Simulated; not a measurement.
## Run report: CH$_{5}$BSSn, molecular dynamics (part 1 of 2)

CH$_{5}$BSSn, computed with RKS BLYP-d3bj/def2-SVP.

The geometry comes from this level: PBE0-D4/def2-TZVP. Figures and captions count atoms from 1; the log counts them from 0 in places.

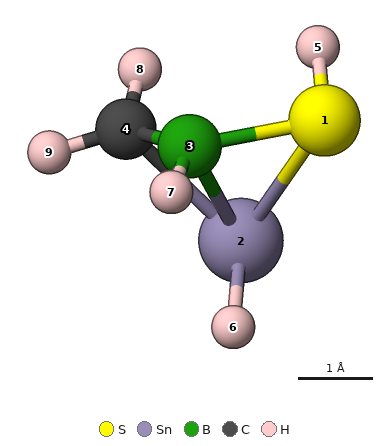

*The structure as given in the input (ball-and-stick view, seen at a tilt; atoms are numbered from 1 in the order of the input). Sticks mark near contacts.*

### Input
```yaml
crystal:
  periodic: [false, false, false]
  atoms:
    - {symbol: S, position_ang: [-0.964577, 0.385411, 1.556616]}
    - {symbol: Sn, position_ang: [-1.385852, -0.526941, -0.996895]}
    - {symbol: B, position_ang: [0.463301, 0.631547, 0.362516]}
    - {symbol: C, position_ang: [0.900346, -0.569179, -0.394384]}
    - {symbol: H, position_ang: [-0.726944, -0.893186, 1.901157]}
    - {symbol: H, position_ang: [-1.408427, 1.190903, -1.423810]}
    - {symbol: H, position_ang: [0.703351, 1.775059, 0.137403]}
    - {symbol: H, position_ang: [0.886650, -1.565592, 0.043660]}
    - {symbol: H, position_ang: [1.620651, -0.474221, -1.203364]}
basis:
  gaussian: {orbitals: def2-SVP}
hamiltonian: {xc: {name: BLYP}, dispersion: d3bj}
md: {timestep: 0.5 fs, n_steps: 20, ensemble: nvt_langevin, temperature: 700, initial_velocities: maxwell_boltzmann, friction: 0.01, seed: 216}
```

Machine: 4 threads of Arm Neoverse V1, 23 GiB of memory available, shared host.

Command:
```bash
dft run in.yaml --threads 4 --pin off --events-out ev --progress --plain --max-ram 10444MiB
```

### The program's output
```
Functional definition: BLYP
  name "BLYP"
  cite "Becke, Phys. Rev. A 38, 3098 (1988) doi:10.1103/PhysRevA.38.3098"
  cite "Lee, Yang & Parr, Phys. Rev. B 37, 785 (1988) doi:10.1103/PhysRevB.37.785"
  parameter beta = 0.0042
  parameter a = 0.04918
  parameter b = 0.132
  parameter c = 0.2533
  parameter d = 0.349
  exchange = b88_x(beta = beta)
  correlation = lyp_c(a = a, b = b, c = c, d = d)
1098 factors; their error is unknown
mean field evaluation 1: about -18442.0389 eV, gradient 6.6e1 eV
mean field evaluation 2: about -18343.1911 eV, gradient 1.5e2 eV
mean field evaluation 4: about -18453.2095 eV, gradient 2.0e1 eV
mean field evaluation 8: about -18454.5445 eV, gradient 2.1e-1 eV
mean field evaluation 16: about -18454.5088 eV, gradient 1.4e-3 eV
mean field -18454.50876105 eV, -678.1906880532 hartree, gradient 4.7e-5 eV, S^2 0.000000; 0 other end points of the search recorded, 0 dependent functions left out
the calculation of the forces begins
reference -18454.50908188 eV, -678.1906998437 hartree; 27, 27 occupied and 70, 70 virtual orbitals, 1098 factors
md step     0: t =     0.00 fs  T =   622.2 K  F+E_penalty+E_count = -18455.08176848 eV  E_kin = 0.723856 eV  (30 SCF iters)
these checks for a lower state are left out or cut short: starts, cluster_reference, orbital_swaps, neighbouring_geometries, increment
1098 factors; their error is unknown
mean field -18454.48862680 eV, -678.1899481333 hartree, gradient 2.4e-5 eV, S^2 0.000000; 0 other end points of the search recorded, 0 dependent functions left out
[... from here on the field's lines of each further geometry are left out, up to the last ...]
md step     1: t =     0.50 fs  T =   603.3 K  F+E_penalty+E_count = -18455.06178464 eV  E_kin = 0.701897 eV  (30 SCF iters, 3 dispersion substeps)
md step     2: t =     1.00 fs  T =   564.5 K  F+E_penalty+E_count = -18455.02142787 eV  E_kin = 0.656655 eV  (30 SCF iters, 3 dispersion substeps)
md step     3: t =     1.50 fs  T =   518.9 K  F+E_penalty+E_count = -18454.97049900 eV  E_kin = 0.603671 eV  (30 SCF iters, 3 dispersion substeps)
md step     4: t =     2.00 fs  T =   469.9 K  F+E_penalty+E_count = -18454.92161543 eV  E_kin = 0.546707 eV  (30 SCF iters, 3 dispersion substeps)
md step     5: t =     2.50 fs  T =   412.2 K  F+E_penalty+E_count = -18454.88488959 eV  E_kin = 0.479493 eV  (29 SCF iters, 3 dispersion substeps)
md step     6: t =     3.00 fs  T =   400.6 K  F+E_penalty+E_count = -18454.86173784 eV  E_kin = 0.466016 eV  (29 SCF iters, 3 dispersion substeps)
md step     7: t =     3.50 fs  T =   357.5 K  F+E_penalty+E_count = -18454.84471368 eV  E_kin = 0.415876 eV  (29 SCF iters, 3 dispersion substeps)
md step     8: t =     4.00 fs  T =   329.0 K  F+E_penalty+E_count = -18454.83562399 eV  E_kin = 0.382732 eV  (30 SCF iters, 3 dispersion substeps)
md step     9: t =     4.50 fs  T =   332.6 K  F+E_penalty+E_count = -18454.83640147 eV  E_kin = 0.386878 eV  (30 SCF iters, 3 dispersion substeps)
md step    10: t =     5.00 fs  T =   350.7 K  F+E_penalty+E_count = -18454.84463906 eV  E_kin = 0.408027 eV  (30 SCF iters, 3 dispersion substeps)
md step    11: t =     5.50 fs  T =   363.3 K  F+E_penalty+E_count = -18454.85385726 eV  E_kin = 0.422620 eV  (30 SCF iters, 3 dispersion substeps)
md step    12: t =     6.00 fs  T =   372.2 K  F+E_penalty+E_count = -18454.85525897 eV  E_kin = 0.432992 eV  (30 SCF iters, 3 dispersion substeps)
md step    13: t =     6.50 fs  T =   380.6 K  F+E_penalty+E_count = -18454.84379300 eV  E_kin = 0.442773 eV  (30 SCF iters, 3 dispersion substeps)
md step    14: t =     7.00 fs  T =   328.9 K  F+E_penalty+E_count = -18454.81817880 eV  E_kin = 0.382620 eV  (30 SCF iters, 3 dispersion substeps)
md step    15: t =     7.50 fs  T =   328.2 K  F+E_penalty+E_count = -18454.78603062 eV  E_kin = 0.381778 eV  (30 SCF iters, 3 dispersion substeps)
md step    16: t =     8.00 fs  T =   294.1 K  F+E_penalty+E_count = -18454.75379090 eV  E_kin = 0.342128 eV  (30 SCF iters, 3 dispersion substeps)
md step    17: t =     8.50 fs  T =   260.7 K  F+E_penalty+E_count = -18454.72560373 eV  E_kin = 0.303272 eV  (30 SCF iters, 3 dispersion substeps)
md step    18: t =     9.00 fs  T =   252.3 K  F+E_penalty+E_count = -18454.70921114 eV  E_kin = 0.293497 eV  (29 SCF iters, 3 dispersion substeps)
md step    19: t =     9.50 fs  T =   227.8 K  F+E_penalty+E_count = -18454.70769787 eV  E_kin = 0.265027 eV  (29 SCF iters, 3 dispersion substeps)
the calculation of the forces begins
reference -18454.12850027 eV, -678.1767137275 hartree; 27, 27 occupied and 70, 70 virtual orbitals, 1098 factors
1098 factors; their error is unknown
mean field -18454.12818404 eV, -678.1767021060 hartree, gradient 2.1e-5 eV, S^2 0.000000; 1 other end points of the search recorded, 0 dependent functions left out
the calculation of the forces begins
reference -18454.12850027 eV, -678.1767137275 hartree; 27, 27 occupied and 70, 70 virtual orbitals, 1098 factors
md step    20: t =    10.00 fs  T =   253.1 K  F+E_penalty+E_count = -18454.71218681 eV  E_kin = 0.294404 eV  (31 SCF iters, 3 dispersion substeps)
```

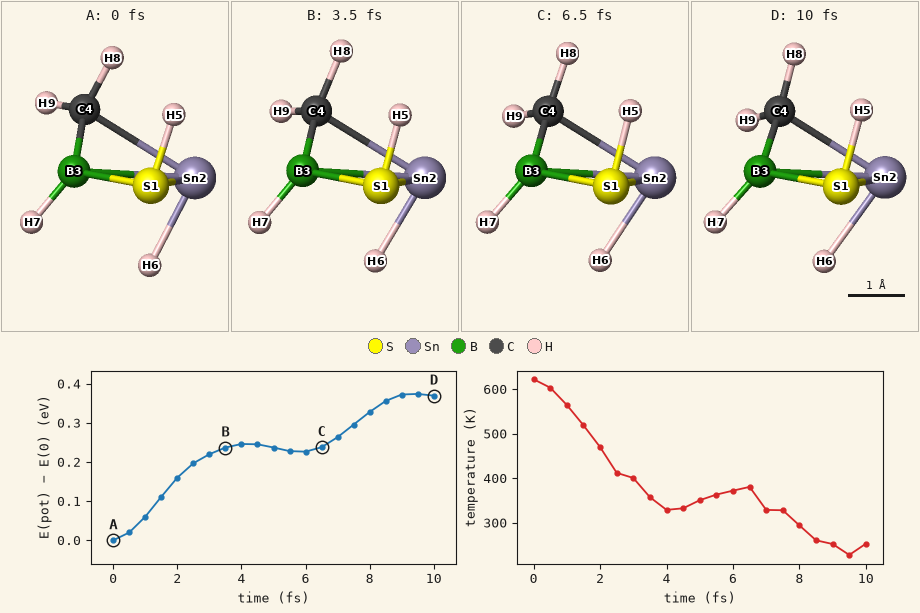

*Frames of the molecular dynamics (ball-and-stick, seen at a tilt) above the curves, on which the letters mark them.*

The trajectory kept here has 21 frames over 10 fs. The temperature starts at 622 K, ranges from 228 to 622 K and averages 310 K over the second half. The potential energy ends 0.370 eV above its first value. After an unweighted best fit of the last frame on the first, the root-mean-square displacement is 0.17 Å, and H9 has moved furthest (0.33 Å).

```
Total energy: -18454.71250304 eV, -678.1981754334 hartree
Atom 0 at    -0.975719     0.378396     1.536576 Å, force     0.034305    -0.858291     1.446691 eV/Å
Atom 1 at    -1.387122    -0.537814    -1.006872 Å, force    -0.777099     0.378974    -0.549511 eV/Å
Atom 2 at     0.519116     0.660313     0.412445 Å, force    -0.335589    -0.608469    -0.161108 eV/Å
Atom 3 at     0.802626    -0.596771    -0.411036 Å, force     0.442465     1.834747    -0.388245 eV/Å
Atom 4 at    -0.658695    -0.965481     1.888188 Å, force    -0.346203     1.119581    -0.248134 eV/Å
Atom 5 at    -1.132305     1.269182    -1.382498 Å, force    -0.207392    -0.382540    -0.003764 eV/Å
Atom 6 at     0.796298     1.828139     0.247557 Å, force     0.075481    -0.208072    -0.069350 eV/Å
Atom 7 at     1.048131    -1.592872    -0.134106 Å, force     0.117695    -1.246609     0.776571 eV/Å
Atom 8 at     1.305640    -0.314346    -1.322407 Å, force     0.996337    -0.029321    -0.803149 eV/Å
Dipole moment:    -0.005012    -0.366198     0.080728 e Å
```

### Trajectory as extended XYZ (Å, eV, eV/Å), 21 frames, from step=0 to step=20
```
9
Properties=species:S:1:pos:R:3:forces:R:3 step=0 time_fs=0.0 energy=-18455.08177 temperature=622.2
S    -0.9646    0.3854    1.5566   -0.3579   0.5895   0.5486
Sn   -1.3859   -0.5269   -0.9969   -0.7844  -0.6121  -0.6004
B     0.4633    0.6315    0.3625    0.3388   0.1331   0.1975
C     0.9003   -0.5692   -0.3944    0.2396   0.0750   0.0656
H    -0.7269   -0.8932    1.9012    0.0851  -0.4890   0.1745
H    -1.4084    1.1909   -1.4238   -0.0172   0.3564  -0.1303
H     0.7034    1.7751    0.1374    0.0829   0.3760  -0.0484
H     0.8867   -1.5656    0.0437    0.0261  -0.4736   0.2106
H     1.6207   -0.4742   -1.2034    0.3870   0.0447  -0.4176
9
Properties=species:S:1:pos:R:3:forces:R:3 step=1 time_fs=0.5 energy=-18455.06179 temperature=603.3
S    -0.9656    0.3849    1.5550   -0.4329   0.9718   0.4788
Sn   -1.3854   -0.5269   -0.9966   -0.8018  -0.7014  -0.5630
B     0.4668    0.6305    0.3634    0.2409   0.3354   0.3312
C     0.8937   -0.5673   -0.3923    0.3329  -0.5770   0.1134
H    -0.7227   -0.8775    1.8966    0.1478  -0.8815   0.2827
H    -1.3913    1.1819   -1.4183   -0.0286   0.4664  -0.1602
H     0.7082    1.7799    0.1492    0.0804   0.2714  -0.0668
H     0.8975   -1.5878    0.0314   -0.0066   0.0657   0.0479
H     1.5954   -0.4635   -1.2140    0.4679   0.0492  -0.4640
9
Properties=species:S:1:pos:R:3:forces:R:3 step=2 time_fs=1.0 energy=-18455.02143 temperature=564.5
S    -0.9661    0.3844    1.5535   -0.5126   1.3442   0.4133
Sn   -1.3851   -0.5268   -0.9964   -0.8201  -0.7906  -0.5242
B     0.4704    0.6298    0.3645    0.1369   0.4872   0.4661
C     0.8868   -0.5656   -0.3906    0.4506  -1.2039   0.1323
H    -0.7181   -0.8633    1.8921    0.2130  -1.2648   0.3890
H    -1.3759    1.1733   -1.4139   -0.0364   0.5738  -0.1886
H     0.7120    1.7831    0.1613    0.0885   0.2139  -0.0951
H     0.9099   -1.6101    0.0201   -0.0558   0.5894  -0.0934
H     1.5706   -0.4525   -1.2244    0.5358   0.0508  -0.4995
9
Properties=species:S:1:pos:R:3:forces:R:3 step=3 time_fs=1.5 energy=-18454.97050 temperature=518.9
S    -0.9664    0.3841    1.5518   -0.5827   1.6233   0.3782
Sn   -1.3852   -0.5269   -0.9962   -0.8365  -0.8518  -0.4913
B     0.4742    0.6297    0.3660    0.0283   0.5867   0.5946
C     0.8800   -0.5638   -0.3887    0.6186  -1.7583   0.0630
H    -0.7117   -0.8526    1.8880    0.2637  -1.5557   0.4716
H    -1.3619    1.1671   -1.4103   -0.0422   0.6537  -0.2101
H     0.7146    1.7850    0.1734    0.1081   0.2017  -0.1297
H     0.9224   -1.6315    0.0075   -0.1171   1.0517  -0.1905
H     1.5477   -0.4420   -1.2349    0.5600   0.0486  -0.4858
9
Properties=species:S:1:pos:R:3:forces:R:3 step=4 time_fs=2.0 energy=-18454.92161 temperature=469.9
S    -0.9666    0.3838    1.5499   -0.6202   1.7414   0.3846
Sn   -1.3852   -0.5270   -0.9963   -0.8492  -0.8775  -0.4652
B     0.4787    0.6298    0.3676   -0.0776   0.7004   0.7108
C     0.8735   -0.5622   -0.3867    0.8391  -2.2219  -0.1116
H    -0.7032   -0.8468    1.8855    0.2845  -1.6839   0.5112
H    -1.3470    1.1639   -1.4063   -0.0483   0.7004  -0.2239
H     0.7176    1.7879    0.1844    0.1242   0.1719  -0.1575
H     0.9340   -1.6506   -0.0049   -0.1794   1.4365  -0.2510
H     1.5273   -0.4319   -1.2465    0.5270   0.0326  -0.3974
9
Properties=species:S:1:pos:R:3:forces:R:3 step=5 time_fs=2.5 energy=-18454.88489 temperature=412.2
S    -0.9668    0.3836    1.5483   -0.6136   1.6767   0.4359
Sn   -1.3853   -0.5272   -0.9965   -0.8609  -0.8854  -0.4436
B     0.4834    0.6301    0.3694   -0.1689   0.8458   0.8020
C     0.8673   -0.5612   -0.3849    1.0976  -2.5341  -0.3898
H    -0.6935   -0.8465    1.8841    0.2666  -1.6293   0.5022
H    -1.3315    1.1622   -1.4014   -0.0544   0.7312  -0.2344
H     0.7208    1.7927    0.1946    0.1309   0.0959  -0.1742
H     0.9438   -1.6652   -0.0166   -0.2305   1.7036  -0.2754
H     1.5096   -0.4214   -1.2599    0.4332  -0.0044  -0.2226
9
Properties=species:S:1:pos:R:3:forces:R:3 step=6 time_fs=3.0 energy=-18454.86174 temperature=400.6
S    -0.9670    0.3835    1.5467   -0.5739   1.4609   0.5322
Sn   -1.3853   -0.5274   -0.9968   -0.8714  -0.8749  -0.4278
B     0.4877    0.6304    0.3718   -0.2352   0.9896   0.8570
C     0.8612   -0.5609   -0.3832    1.3725  -2.6934  -0.7429
H    -0.6830   -0.8511    1.8840    0.2129  -1.4216   0.4516
H    -1.3166    1.1619   -1.3967   -0.0599   0.7420  -0.2402
H     0.7244    1.7984    0.2035    0.1297  -0.0026  -0.1819
H     0.9525   -1.6750   -0.0281   -0.2710   1.8596  -0.2708
H     1.4937   -0.4099   -1.2750    0.2965  -0.0597   0.0228
```

The run behind this (9 atoms in its input) took 21 s (wall time) on 4 threads of Arm Neoverse V1. The machine was shared, and the program was a development build.
